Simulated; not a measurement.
# H_P (0) in a 54-atom cell of BP (F-43m), part 2 of 2

How does the lattice of BP (F-43m) respond to H_P at charge 0, and which states lie at the filling edge? The model is a cell of 54 host atoms with 1 P taken out and 1 H put in.

Plane-wave PAW DFT, r2SCAN; relaxation and single points of a defect supercell.

So far. Step 2 (Geometry, r2SCAN): Among the atoms that came to bonding distance: B17–H10 1.19 Å (from 1.96).

## 3. Single point on the relaxed structure

Level of this step: plane-wave PAW DFT, r2SCAN; single point of a neutral defect supercell on the structure relaxed with r2SCAN.

This run also reports how far each state near the gap is spread.

File q0.point/input.yaml:

```yaml
crystal:
  checkpoint: "../q0.relax.run"
  host: checkpoint
basis:
  ecutwfc: 500
  xc_grid: 2
hamiltonian:
  xc: r2scan
kpoints:
  mp_grid: { grid: [2, 2, 2], shift: [0.5, 0.5, 0.5] }
scf:
  occupations: { method: fixed }
  max_iter: 100
output:
  forces: true
  eigenvalues: true
  charged_corrections:
    epsilon: 9.31
    static_epsilon: 9.42
    defect_position: [0.25, 0.583333, 0.583333]
  eigenstates: { localisation: true }
  populations: true
  band_densities: [{ bands: [v1, v1] }, { bands: [c1, c1] }]
  write_density: true
  write_potential: true
  volumetric_format: npy
checkpoint:
  read: "../q0.relax.run"
  write: "../q0.point.run"
  compress: false
  write_wavefunctions: false
  write_every: 100000
```

Launch:

```sh
dft run input.yaml --threads 4 --pin off --max-ram 7536MiB --backend cpu --events-out ev --progress --plain --runs-dir out
```

Numbers of over 12 decimals in the logs are rounded to 6 here.

Log:

```text
[...]
crystal.checkpoint: the structure is that of <dir>, a `relax` run, at its step 10: its result, under r2scan at a charge of 0 e; 54 atoms read, 0 with a starting moment; crystal.structure_sha256 for this input is
[...]
Crystal: 54 atoms, lattice volume = 630.197 Å³
Basis set: ecut = 500 eV, 16049 PW (Γ), exchange–correlation on 144×144×144 points (8 copies of the dense FFT grid, shifted against one another)
Bands: 160, of which v1, the nominal top of the filled ones, is band 106 counted from 1 (105 counted from 0)
Symmetry: 1 space group operations
[...]
k-points: 4 of 8 (time reversal used)
[...]
SCF iter   1: F=—  HF=-24002.549043 eV  |F-HF|=—  |Δ(HF+E_count)|=         —  Δρ=2.42e-6  dr2=4.05e-8  dr2_τ=7.13e-10  ethr=6.04e-11  ⟨swp⟩=3.0  Hψ=1490  notcnv=0
[...]
SCF iter   2: F=-24002.549043 eV  HF=-24002.549043 eV  |F-HF|=1.67e-8  |Δ(HF+E_count)|=   2.12e-8  Δρ=1.61e-6  dr2=1.94e-8  dr2_τ=2.55e-10  ethr=1.91e-11  ⟨swp⟩=10.0  Hψ=3194  notcnv=0
SCF 1 converged in 2 iterations: F = -24002.549043 eV  dr2 = 1.94e-8
[...]
SCF converged after 2 iterations
Free energy (F): -24002.549043 eV
[...]
Internal energy: -24002.549043 eV  (E = F + TS)
E sigma→0 (E₀):  -24002.549043 eV
Fermi energy:    9.310973 eV
[...]
--- Forces (eV/Å), atoms counted from 1 ---
  atom   1  B     -0.00109159     0.00027833     0.00017711
  atom   2  P     -0.00043058     0.00208267     0.00239773
  [... 1 atom left out ...]
  atom   4  P      0.00629347    -0.00387742     0.00621299
  [... 1 atom left out ...]
  atom   6  P      0.00236647    -0.00345885     0.00493658
  [... 1 atom left out ...]
  atom   8  P     -0.00081644     0.00291007     0.00133876
  [... 1 atom left out ...]
  atom  10  H      0.00433832    -0.00529706     0.00026567
  [... 1 atom left out ...]
  atom  12  P     -0.00183543     0.00530038     0.00506235
  [... 3 atoms left out ...]
  atom  16  P     -0.00675764    -0.00394932    -0.00718055
  atom  17  B      0.00089436    -0.00118894     0.00243057
  [... 11 atoms left out ...]
  atom  29  B     -0.00296028     0.00094381     0.00786730
  [... 3 atoms left out ...]
  atom  33  B     -0.00068574     0.00391029    -0.00251149
  [... 1 atom left out ...]
  atom  35  B     -0.00157354    -0.00381736    -0.00607135
  [... 19 atoms left out ...]
  max |Σ_I F_I| component: 2.38e-3 eV/Å
--- Band table (eV) ---
[...]
[... further k-points left out ...]
--- Löwdin populations: 54 sites ---
  site symbol       q [e]
     0      B      3.6900
     1      P      4.2469
  [... 1 atom left out ...]
     3      P      4.2278
  [... 1 atom left out ...]
     5      P      4.2273
  [... 1 atom left out ...]
     7      P      4.2280
  [... 1 atom left out ...]
     9      H      0.9229
  [... 1 atom left out ...]
    11      P      4.2261
  [... 3 atoms left out ...]
    15      P      4.2259
    16      B      3.7082
  [... 11 atoms left out ...]
    28      B      3.5618
  [... 3 atoms left out ...]
    32      B      3.5620
  [... 1 atom left out ...]
    34      B      3.5760
  [... 19 atoms left out ...]
  spilling = 0.008786 (of n_electrons = 212.000000)
--- Band densities, each state counted as filled ---
  window                                       electrons  max residual (eV)  cut levels
  bands: [v1, v1]                               2.000000             1.7e-9           0
  bands: [c1, c1]                               2.000000             5.3e-5           0
```

Run time: 21 s. Hardware: 4 threads of Arm Neoverse V2, shared host; peak memory 2.5 GiB.

States next to the filling edge at the first k-point, on the run's own zero (eigenstates.tsv). The participation number counts the atoms that a state is spread over, of 54; bands count from 0.

```tsv
spin	band	energy (eV)	occupation	participation	largest share on	share
both	100	7.566	2.00	47.4	B53	0.03
both	101	7.618	2.00	45.7	B3	0.03
both	102	7.714	2.00	46.5	B9	0.03
both	103	8.351	2.00	45.2	B21	0.03
both	104	8.418	2.00	46.6	B9	0.03
both	105	9.305	2.00	15.6	B35	0.16
both	106	10.232	0.00	10.5	B35	0.25
both	107	10.549	0.00	14.3	B33	0.17
both	108	10.824	0.00	51.4	P20	0.03
both	109	10.894	0.00	41.2	B29	0.06
both	110	10.922	0.00	49.7	B35	0.03
```

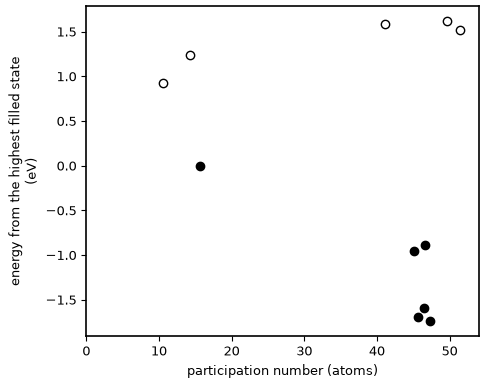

States next to the filling edge at the first k-point: energy against spread. Filled marks are occupied, open marks empty.

Under r2SCAN at the first k-point of a 2×2×2 shifted mesh, the highest filled state is spread over 16 of 54 atoms, and the lowest empty one, 0.93 eV above it, is spread over 11 of 54 atoms.

Löwdin populations of the atoms near the centre, and their excess over far atoms of the same element, which can also hold differences between inequivalent host sites (the log counts sites from 0):

```tsv
atom	distance from the centre (Å)	electrons	excess
H10	0.83	0.923	-
B17	2.02	3.708	0.031
B29	2.17	3.562	-0.115
B33	2.17	3.562	-0.115
B35	2.17	3.576	-0.101
P4	3.18	4.228	-0.019
P8	3.18	4.228	-0.019
P12	3.18	4.226	-0.021
```

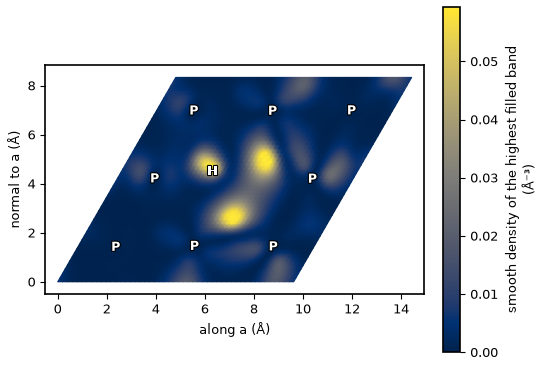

Smooth density of the highest filled band in the ac plane at fractional y = 0.583, through the centre, with atoms of P and H within 0.45 Å of it.

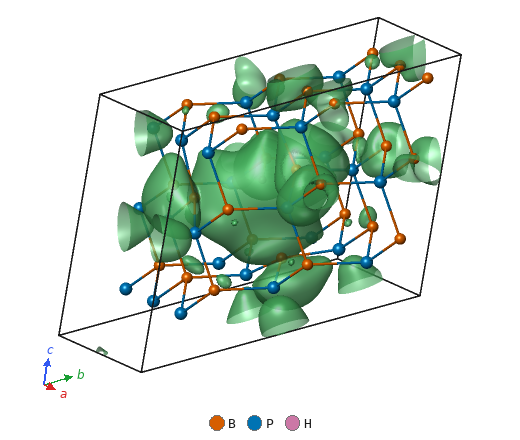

Surface of smooth density of the highest filled band = 0.0061 Å⁻³, which holds about 70 % of the integral of its size.

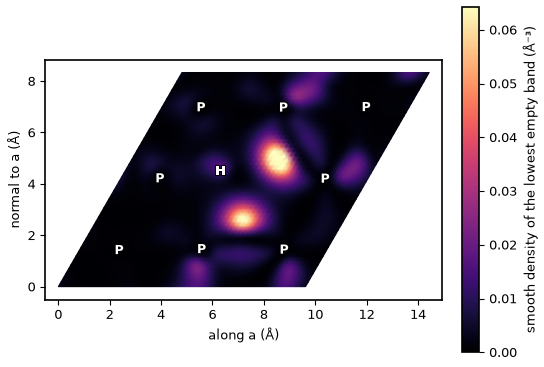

Smooth density of the lowest empty band in the ac plane at fractional y = 0.583, through the centre, with atoms of P and H within 0.45 Å of it.

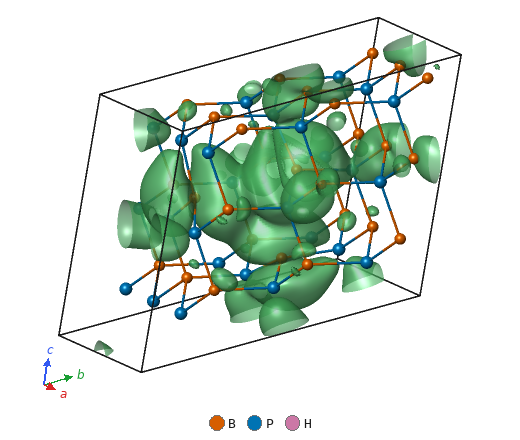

Surface of smooth density of the lowest empty band = 0.0057 Å⁻³, which holds about 70 % of the integral of its size.

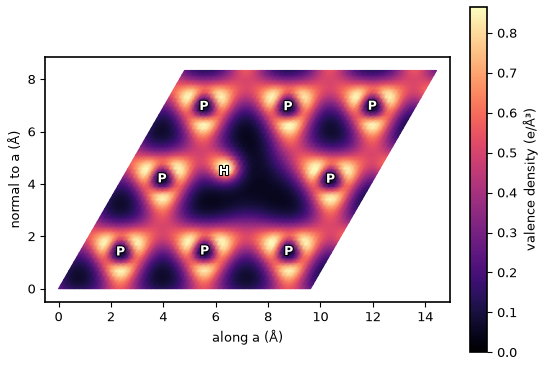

Valence density in the ac plane at fractional y = 0.583, through the centre, with atoms of P and H within 0.45 Å of it. It is the smooth field of the valence electrons, not physical close to the nuclei.

From the caveats of place-levels on the r2SCAN run of this state at a 2×2×2 shifted mesh, each cut to its opening words:

- charge 0: its alignment with the host at atomic sites is doubtful: the mean over the far sites moves by -0.0629 eV from their farther parts to their nearer, more than [...]
- charge 0: the far atoms show a dipole or second moment of the defect's charge, for which the correction takes or leaves out 0.115 eV: further moments aren't read, and [...]

## 4. Outcome

```json
{"charge": "0", "total moment": "none, the run has no spin polarisation", "energy gained in the first finished relaxation of this state as set up": "3.04 eV, from the randomly displaced start", "largest displacement from the ideal sites": "0.83 Å", "neighbours of H10": "B 1.19, P 2.56, P 2.57, P 2.57, B 2.57, B 2.58, B 2.59 Å", "move of H10 off its site": "0.83 Å", "highest filled state at the first k-point": "spread over 16 of 54 atoms", "lowest empty state at the first k-point": "0.93 eV above it, spread over 11 of 54 atoms"}
```

At charge 0 the cell relaxes by 3.04 eV from its start (a figure that depends in part on that start) in its first finished relaxation; after the last one (r2SCAN) atoms stand up to 0.83 Å from the ideal sites; at the first k-point the highest filled state is spread over 16 of 54 atoms and the lowest empty one lies 0.93 eV above it. place-levels (r2SCAN) holds charge 0 at 0 μB (lowest) and 2 μB (0.20 eV over the lowest), and puts (+1/0) at 0.32 eV and (0/−1) at 1.14 eV above the valence top, with a gap of 1.41 eV. The energy fell by 3.036 eV from the randomly displaced start; against the sites as typed, H10 ends farthest off, by 0.83 Å, once the mean shift is taken out. H10 ends 0.83 Å from where it was put, so the defect's name tells the start alone. What this leaves open: r2SCAN makes the gap too small and tends to spread out bound carriers.

[Logs are printed without paths, hosts, clocks, repeated set-up lines and the standing remarks that a program may print on its own settings, such as how far it seeks lower states.]

[Hosts, paths, dates, database ids (printed as entryN), source tags and the programs' standing remarks are cut or masked in the printed files.]

[A defect's name tells the site on which it was built; relaxed atoms can leave that site.]

[For some hosts the program warned that the k-mesh of the response run may be too coarse for force constants and the static dielectric constant; such warnings are not shown here.]
